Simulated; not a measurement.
# MnPt3: parallel and opposed starts

A self-consistent run ends on one state, which hangs on the start. Several orders of MnPt3 are therefore started and their energies compared.

Calculated with an electronic-structure code; PBEsol; plane-wave spin-polarised DFT, collinear, default PAW files, self-consistent single point.

## Step 1: Starting point

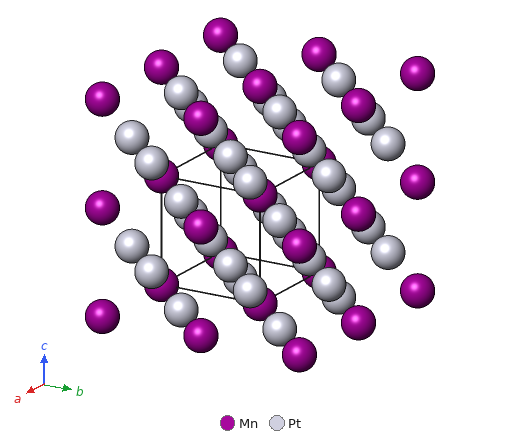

Start, viewed from a free direction; manganese purple, platinum light grey. 2×2×2 cells are drawn. Some periodic images of atoms are drawn too.

## Step 2: Start 1: ferro +

A self-consistent run from these starting moments shows which magnetic state they lead to.

All moments start parallel, the simplest order.

Contents of input.yaml:

```yaml
crystal:
  lattice:
    - [3.9, 0.0, 0.0]
    - [0.0, 3.9, 0.0]
    - [0.0, 0.0, 3.9]
  atoms:
    - { symbol: Mn, position: [0.0, 0.0, 0.0], spin: 3.5 }
    - { symbol: Pt, position: [0.0, 0.5, 0.5] }
    - { symbol: Pt, position: [0.5, 0.0, 0.5] }
    - { symbol: Pt, position: [0.5, 0.5, 0.0] }
magnetization:
  spin_polarized: true
kpoints:
  mp_grid: { grid: [12, 12, 12] }
hamiltonian:
  xc: pbesol
scf:
  occupations: { method: fermi_dirac, width: 0.05 }
  lower_state_search: "off"
checkpoint:
  write: ground.run
  compress: false
  write_wavefunctions: false
  write_every: 100000
output:
  write_density: true
  write_potential: true
  elf: true
  volumetric_format: npy
```

Command:

```console
$ dft run input.yaml --threads 4 --pin off --max-ram 8192MiB --backend cpu --events-out ev --progress --plain --runs-dir out
```

Numbers of over 12 decimals in the logs are rounded to 6 here.

What it wrote:

```text
Engine: dft, aarch64-unknown-linux-gnu
Pseudopotentials: kind: paw
Pseudopotential: Mn, paw, valence charge 15, recommended cutoff 420 eV (normal), Mn.paw
Pseudopotential: Pt, paw, valence charge 18, recommended cutoff 420 eV (normal), Pt.paw
Functional definition: PBEsol
  exchange = pbesol_x
  correlation = pbesol_c
Crystal: 4 atoms, lattice volume = 59.319 Å³
Basis set: ecut = 420 eV, 1189 PW (Γ)
Bands: 44, of which v1, the nominal top of the filled ones, is band 35 counted from 1 (34 counted from 0)
Symmetry: 48 space group operations
Space group: Pm-3m (ITA 221), of the structure as read, at distance tolerance 3.9e-5 Å
Magnetic group: BNS 221.92 (UNI 1594), of the structure as read, at distance tolerance 3.9e-5 Å
k-points: 84 of 1728
Non-local potential: Mn, projectors of the file, l = 0: 3, l = 1: 2, l = 2: 3, l = 3: 1
Non-local potential: Pt, projectors of the file, l = 0: 3, l = 1: 2, l = 2: 2, l = 3: 1
PAW form: soft (Blöchl's): semilocal exchange-correlation on the pseudo side does not see the compensation charge
PAW frozen core: Mn, regenerated for the run's functional, and the local potential with it (the file was generated under x = pbe(κ = 0.804, μ = 0.219515), c = pbe(β = 0.066725))
PAW frozen core: Pt, regenerated for the run's functional, and the local potential with it (the file was generated under x = pbe(κ = 0.804, μ = 0.219515), c = pbe(β = 0.066725))
PAW one-centre angular grid: Mn, 590 points (default); XC on 64 Gauss nodes
PAW one-centre angular grid: Pt, 590 points (default); XC on 64 Gauss nodes
Initial density: superposition of atomic densities (chi_scale 0.1, normalization cell, long waves kept (reshape's long-wave potential 0.00 eV rms))
Starting moments: Σ|m| = 3.5 μB on 1 of 4 sites
Initial wavefunctions: pseudopotential atomic-orbital guess
Functional: x = pbesol(κ = 0.804, μ = 0.123457), c = pbesol(β = 0.046)
SCF iter   1: F=—  HF=-41036.737051 eV  |F-HF|=—  |Δ(HF+E_count)|=         —  Δρ=3.52e-1 (↑1.39e-1 ↓3.52e-1)  dr2=1.96e2  dr2_m=7.84e0  M=1.215 μB ∫|m|=1.245 μB  β_m=0.30  ethr=3.10e-3  ⟨swp⟩=5.8  Hψ=23952  notcnv=0  defer=46
preconditioner: auto → Kerker (q_TF=auto, 2.798 Å⁻¹)  [metal: Δε(μ)=0.003 eV  Ē_g=8.481 eV  σ=0.050 eV  W_gap=0.02  n_scr=26 (ndim 8)  ℏωp=29.3 eV  f_vac=0.000  D(μ)=7.04/eV (n_scr^D=92)]
spin=Collinear: Kerker preconditioning applied to the charge; magnetization (m = ρ↑ − ρ↓) channel mixes plain (no charge-response kernel on spin).
SCF iter   2: F=—  HF=-41027.030884 eV  |F-HF|=—  |Δ(HF+E_count)|=    9.71e0  Δρ=2.01e-1 (↑2.01e-1 ↓9.79e-2)  dr2=4.62e1  dr2_m=1.51e0  M=2.857 μB ∫|m|=2.925 μB  β_m=0.30  ethr=3.10e-3  ⟨swp⟩=4.0  Hψ=17712  notcnv=0  defer=341
SCF iter   3: F=—  HF=-41022.046947 eV  |F-HF|=—  |Δ(HF+E_count)|=    4.98e0  Δρ=5.12e-2 (↑2.71e-2 ↓5.12e-2)  dr2=2.52e0  dr2_m=1.84e-1  M=3.961 μB ∫|m|=4.051 μB  β_m=0.30  ethr=3.10e-3  ⟨swp⟩=3.9  Hψ=16764  notcnv=0  defer=398
SCF iter   4: F=—  HF=-41021.709007 eV  |F-HF|=—  |Δ(HF+E_count)|=   3.38e-1  Δρ=5.98e-2 (↑5.98e-2 ↓1.14e-2)  dr2=2.34e0  dr2_m=4.51e-1  M=4.116 μB ∫|m|=4.224 μB  β_m=0.30  ethr=3.10e-3  ⟨swp⟩=3.2  Hψ=14700  notcnv=0  defer=399
SCF iter   5: F=—  HF=-41021.406179 eV  |F-HF|=—  |Δ(HF+E_count)|=   3.03e-1  Δρ=2.64e-2 (↑1.27e-2 ↓2.64e-2)  dr2=1.54e-1  dr2_m=1.84e-1  M=4.059 μB ∫|m|=4.193 μB  β_m=0.30  ethr=3.10e-3  ⟨swp⟩=2.5  Hψ=12318  notcnv=0  defer=363
SCF iter   6: F=—  HF=-41021.426632 eV  |F-HF|=—  |Δ(HF+E_count)|=   2.05e-2  Δρ=2.01e-2 (↑1.02e-2 ↓2.01e-2)  dr2=8.91e-2  dr2_m=1.20e-1  M=4.072 μB ∫|m|=4.221 μB  β_m=0.30  ethr=2.23e-4  ⟨swp⟩=2.5  Hψ=11248  notcnv=0  defer=367
Mixer restart at iter 6: flushing history
spin-set hold released at iteration 6 (the charge has settled, or the pull on large starting moments outlasts its swing): the magnetisation degrees of freedom join the quasi-Newton model from the next iteration; the mixer history was flushed
SCF iter   7: F=—  HF=-41021.433256 eV  |F-HF|=—  |Δ(HF+E_count)|=   6.62e-3  Δρ=1.63e-2 (↑1.63e-2 ↓1.13e-2)  dr2=1.63e-2  dr2_m=1.02e-1  M=4.142 μB ∫|m|=4.302 μB  β_m=0.58  ethr=1.29e-4  ⟨swp⟩=2.0  Hψ=9070  notcnv=0  defer=369
SCF iter   8: F=—  HF=-41021.450649 eV  |F-HF|=—  |Δ(HF+E_count)|=   1.74e-2  Δρ=8.33e-3 (↑5.32e-3 ↓8.33e-3)  dr2=9.05e-3  dr2_m=2.49e-2  M=4.151 μB ∫|m|=4.330 μB  β_m=0.79  ethr=2.36e-5  ⟨swp⟩=2.1  Hψ=12188  notcnv=0  defer=370
SCF iter   9: F=—  HF=-41021.456633 eV  |F-HF|=—  |Δ(HF+E_count)|=   5.98e-3  Δρ=1.28e-3 (↑1.28e-3 ↓4.89e-4)  dr2=2.03e-3  dr2_m=1.85e-4  M=4.190 μB ∫|m|=4.396 μB  β_m=0.84  ethr=1.31e-5  ⟨swp⟩=2.0  Hψ=10743  notcnv=0  defer=371
SCF iter  10: F=—  HF=-41021.456567 eV  |F-HF|=—  |Δ(HF+E_count)|=   6.62e-5  Δρ=6.37e-4 (↑6.37e-4 ↓2.99e-4)  dr2=6.28e-4  dr2_m=2.13e-5  M=4.190 μB ∫|m|=4.396 μB  β_m=0.78  ethr=2.93e-6  ⟨swp⟩=1.0  Hψ=7462  notcnv=0  defer=371
SCF iter  11: F=—  HF=-41021.456505 eV  |F-HF|=—  |Δ(HF+E_count)|=   6.24e-5  Δρ=1.55e-4 (↑1.55e-4 ↓4.03e-5)  dr2=3.20e-5  dr2_m=2.52e-6  M=4.192 μB ∫|m|=4.398 μB  β_m=0.87  ethr=9.10e-7  ⟨swp⟩=1.1  Hψ=7053  notcnv=0  defer=371
SCF iter  12: F=—  HF=-41021.456503 eV  |F-HF|=—  |Δ(HF+E_count)|=   1.97e-6  Δρ=5.95e-5 (↑5.95e-5 ↓4.80e-5)  dr2=6.31e-6  dr2_m=2.13e-7  M=4.193 μB ∫|m|=4.399 μB  β_m=0.94  ethr=4.64e-8  ⟨swp⟩=1.8  Hψ=7938  notcnv=0  defer=371
SCF iter  13: F=—  HF=-41021.456502 eV  |F-HF|=—  |Δ(HF+E_count)|=   5.00e-7  Δρ=2.35e-5 (↑2.35e-5 ↓1.27e-5)  dr2=6.45e-7  dr2_m=6.83e-8  M=4.194 μB ∫|m|=4.399 μB  β_m=0.89  ethr=9.14e-9  ⟨swp⟩=1.1  Hψ=7028  notcnv=0  defer=371
iter 14 met the thresholds in force, and the SCF goes on: an eigenvalue changes by 1.50 meV, over its tolerance of 0.50 meV (output.eigenvalues, Limitations)
SCF iter  14: F=-41021.456502 eV  HF=-41021.456502 eV  |F-HF|=6.63e-8  |Δ(HF+E_count)|=   4.67e-8  Δρ=7.66e-6 (↑7.66e-6 ↓4.12e-6)  dr2=7.27e-8  dr2_m=7.96e-9  M=4.194 μB ∫|m|=4.399 μB  β_m=0.95  ethr=1.45e-10  ⟨swp⟩=7.0  Hψ=21382  notcnv=0
SCF iter  15: F=-41021.456502 eV  HF=-41021.456502 eV  |F-HF|=1.67e-9  |Δ(HF+E_count)|=   5.50e-9  Δρ=9.65e-7 (↑9.65e-7 ↓7.55e-7)  dr2=1.91e-9  dr2_m=8.80e-11  M=4.194 μB ∫|m|=4.399 μB  ethr=1.05e-10  ⟨swp⟩=1.0  Hψ=15096  notcnv=0
SCF 1 converged in 15 iterations: F = -41021.456502 eV  dr2 = 1.91e-9
  greatest PAW one-centre occupation: 1.002 electrons in one spin orbital (limit 2), on the Mn atom at site 0 (counted from 0), in its partial waves of l = 1
SCF converged after 15 iterations
an eigenvalue changed by more than its tolerance at an iteration that met the thresholds in force, so the SCF went on 1 time: the last check found none over its tolerance
Magnetization: 4.1937 μB (36.5968 up, 32.4032 down)
Absolute magnetization: 4.4015 μB (∫|ρ↑−ρ↓|, with the PAW one-centre terms)
Spin contamination: 0.2222 ħ² per cell (⟨S²⟩ above its minimum at these occupations)
Per-site moments (μB) at R_I (Å): [(3.736888, 1.137558), (0.144484, 1.137558), (0.144484, 1.137558), (0.144484, 1.137558)]
Free energy (F): -41021.456502 eV
Harris-Foulkes:  -41021.456502 eV  (|F-HF|=1.67e-9)
Internal energy: -41021.431273 eV  (E = F + TS)
E sigma→0 (E₀):  -41021.443888 eV
Entropy (-TS):   -0.025229 eV (-6.307 meV/atom)
Fermi energy:    21.275779 eV
--- Per-component energies (eV) ---
  E_band       = -640.525555
  E_kinetic    = 2214.715121
  E_local      = -6265.126255  (includes V_loc(G=0)·N_el)
  E_nonlocal   = 855.664597
  E_hartree    = 2390.582098
  E_xc         = -893.529552
  E_vxc        = -1051.810237  (∫ρ·V_xc dr)
  E_paw        = -29222.213765  (= ΣΔE_a)
  E_vpaw       = -1175.132774  (= ΣTr[D̂ρ^β])
  E_aug_tail   = 0.000525  (compensation charges beyond the density's cutoff)
  E_ewald      = -10102.554636
  E_core_change = 1.030594  (= ΣΔE_core)
  E_smearing   = -0.025229  (= −TS)
  E_closure    = 0.000000  (closes the sum)
  Σ components = -41021.456502   (vs F -41021.456502, Δ=0.00e0)
--- Band table (eV; the first three rows and the last of 168) ---
  k-point 0 ↑: bands = [... 31 lower, 21.1100, 21.1100, 21.3899, 21.8501, 21.8501, 21.8501, 22.9820, 22.9820, ... 5 higher]
  k-point 1 ↑: bands = [... 31 lower, 20.8769, 21.1090, 21.3095, 21.4920, 21.4920, 21.8503, 22.5410, 23.5807, ... 5 higher]
  k-point 2 ↑: bands = [... 31 lower, 20.7528, 21.0921, 21.0921, 21.1004, 21.1065, 21.5229, 21.8510, 24.5973, ... 5 higher]
  k-point 83 ↓: bands = [... 31 lower, 20.9196, 21.5279, 21.5279, 21.5279, 23.2261, 23.2261, 23.2261, 23.6182, ... 5 higher]
```

Elapsed: 13 s, on 4 threads of Arm Neoverse V1, shared host; peak memory 0.56 GiB; 49 s of CPU time.

Reading the cycles: dr2 is the Hartree energy of the density residual (eV), the measure of convergence; HF is the Harris–Foulkes estimate of the energy, which meets the free energy F at convergence.

Site moment by atom:

| atom | site moment (μB) |
| --- | --- |
| Mn1 | 3.74 |
| Pt2 | 0.14 |
| Pt3 | 0.14 |
| Pt4 | 0.14 |

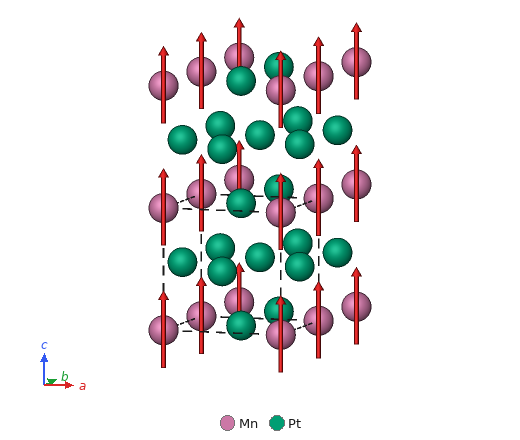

Site moment as arrows, the longest 3.74 μB. Up and down stand for the sign. Arrows give size and sign along the axis of quantisation, drawn up and down the page. 1×2×2 cells are drawn. Some periodic images of atoms are drawn too.

The run ends ferromagnetic, with moments up to 3.74 μB.

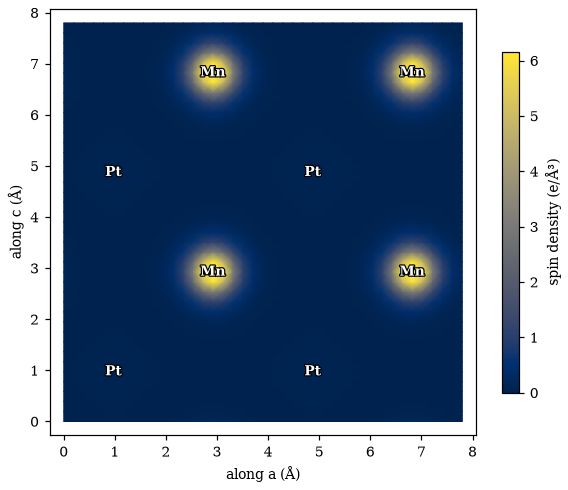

Spin density in the ac plane at fractional y = 0.000, with atoms of Mn and Pt within 0.2 Å of it. The map starts off the cell's origin, so that atoms lie inside it.

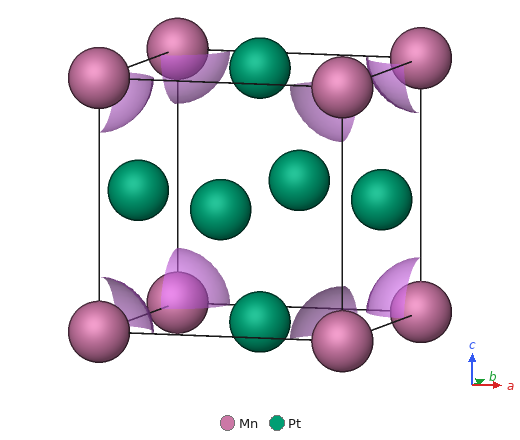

Surface of spin density = 0.31 e/Å³, which holds about 70 % of the integral of its size.

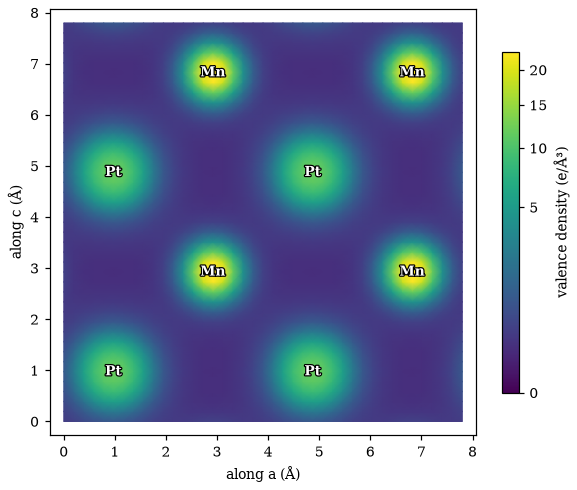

Valence density in the ac plane at fractional y = 0.000, with atoms of Mn and Pt within 0.2 Å of it. It is the smooth field of the valence electrons, not physical close to the nuclei. The map starts off the cell's origin, so that atoms lie inside it. The colour scale is stretched toward low values.

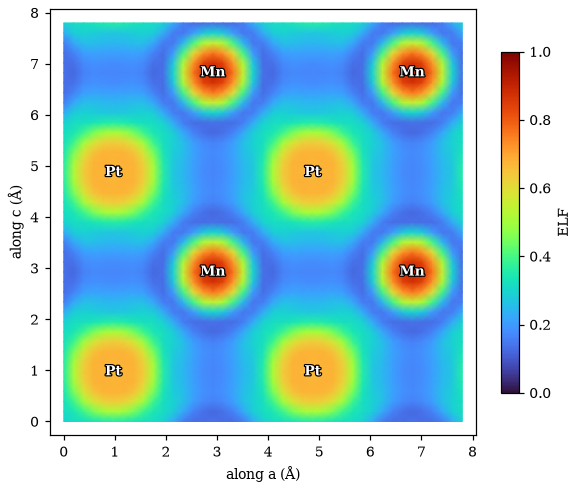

ELF in the ac plane at fractional y = 0.000, with atoms of Mn and Pt within 0.2 Å of it. It is the smooth field of the valence electrons, not physical close to the nuclei. The map starts off the cell's origin, so that atoms lie inside it.

## Step 3: Start 2: antiferro q=(1/2,1/2,1/2) +−

Wavevectors q are in fractions of the reciprocal vectors of the first cell as typed.

Opposed moments come next; the k mesh has the same density, so that energies compare.

This order needs a doubled cell of 8 atoms.

input.yaml, the sections that differ from step 2:

```yaml
crystal:
  lattice:
    - [7.8, 0.0, 0.0]
    - [3.9, 3.9, 0.0]
    - [3.9, 0.0, 3.9]
  atoms:
    - { symbol: Mn, position: [0.0, 0.0, 0.0], spin: 3.5 }
    - { symbol: Mn, position: [0.5, 0.0, 0.0], spin: -3.5 }
    - { symbol: Pt, position: [0.5, 0.5, 0.5] }
    - { symbol: Pt, position: [0.0, 0.5, 0.5] }
    - { symbol: Pt, position: [0.0, 0.0, 0.5] }
    - { symbol: Pt, position: [0.5, 0.0, 0.5] }
    - { symbol: Pt, position: [0.0, 0.5, 0.0] }
    - { symbol: Pt, position: [0.5, 0.5, 0.0] }
kpoints:
  mp_grid: { grid: [6, 12, 12] }
# magnetization, hamiltonian, scf, checkpoint: as in step 2
# output: removed
```

What it wrote:

```text
[...]
Crystal: 8 atoms, lattice volume = 118.638 Å³
Basis set: ecut = 420 eV, 2277 PW (Γ)
Bands: 87, of which v1, the nominal top of the filled ones, is band 69 counted from 1 (68 counted from 0)
Symmetry: 48 space group operations
[...]
k-points: 44 of 864
[...]
Starting moments: Σ|m| = 7 μB on 2 of 8 sites
Starting magnetic order: antiferromagnet; a translation exchanges its spin sublattices: spin-degenerate at every k-point
[...]
SCF iter   1: F=—  HF=-82073.605988 eV  |F-HF|=—  |Δ(HF+E_count)|=         —  Δρ=2.67e-1 (↑2.67e-1 ↓2.67e-1)  dr2=3.91e2  dr2_m=1.53e1  M=0.000 μB ∫|m|=2.227 μB  β_m=0.30  ethr=3.10e-3  ⟨swp⟩=4.8  Hψ=11590  notcnv=0  defer=121
[...]
SCF iter  13: F=-82042.529563 eV  HF=-82042.529563 eV  |F-HF|=1.64e-9  |Δ(HF+E_count)|=   1.39e-8  Δρ=7.48e-7 (↑7.48e-7 ↓7.48e-7)  dr2=2.37e-9  dr2_m=1.51e-10  M=0.000 μB ∫|m|=7.953 μB  ethr=7.25e-11  ⟨swp⟩=2.0  Hψ=6924  notcnv=0
SCF 1 converged in 13 iterations: F = -82042.529563 eV  dr2 = 2.37e-9
[...]
SCF converged after 13 iterations
Magnetization: 0.0000 μB (69.0000 up, 69.0000 down)
Absolute magnetization: 7.9510 μB (∫|ρ↑−ρ↓|, with the PAW one-centre terms)
[...]
Per-site moments (μB) at R_I (Å): [(3.688757, 1.137558), (-3.688757, 1.137558), (-5.678100582042473e-17, 1.137558), (7.816406057910331e-17, 1.137558), (-1.6813322761589594e-16, 1.137558), (1.6342014604583212e-16, 1.137558), (-6.755654621226828e-16, 1.137558), (6.445549721556883e-16, 1.137558)]
Free energy (F): -82042.529563 eV
[...]
Internal energy: -82042.447181 eV  (E = F + TS)
E sigma→0 (E₀):  -82042.488372 eV
Entropy (-TS):   -0.082382 eV (-10.298 meV/atom)
Fermi energy:    21.306535 eV
[...]
```

It took 11 s on 4 threads; peak memory 0.89 GiB; 38 s of CPU time.

Site moment by atom:

| atom | site moment (μB) |
| --- | --- |
| Mn1 | 3.69 |
| Mn2 | -3.69 |
| Pt3 | 0.00 |
| Pt4 | 0.00 |
| Pt5 | 0.00 |
| Pt6 | 0.00 |
| Pt7 | 0.00 |
| Pt8 | 0.00 |

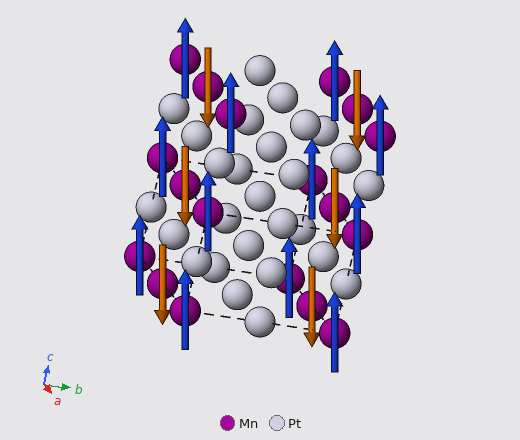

Site moment as arrows, the longest 3.69 μB. Up and down stand for the sign. Arrows give size and sign along the axis of quantisation, drawn up and down the page. The two directions have two colours. 1×1×2 cells are drawn. Some periodic images of atoms are drawn too.

The run ends antiferromagnetic, with moments up to 3.69 μB, 47.9 meV an atom above the first run in free energy.

(Part 1 of 2 ends here.)

[Logs and program files are shortened in this print: banners, set-up blocks, solver, clock and traceback lines can be left out without a mark of their own.]

[Logs are printed without paths, hosts, clocks, repeated set-up lines and the standing remarks that a program may print on its own settings, such as how far it seeks lower states.]

[Hosts, paths, dates, database ids (printed as entryN), source tags and the programs' standing remarks are cut or masked in the printed files.]

[Where a cell is said to come from a database of computed structures, the database is the Materials Project.]
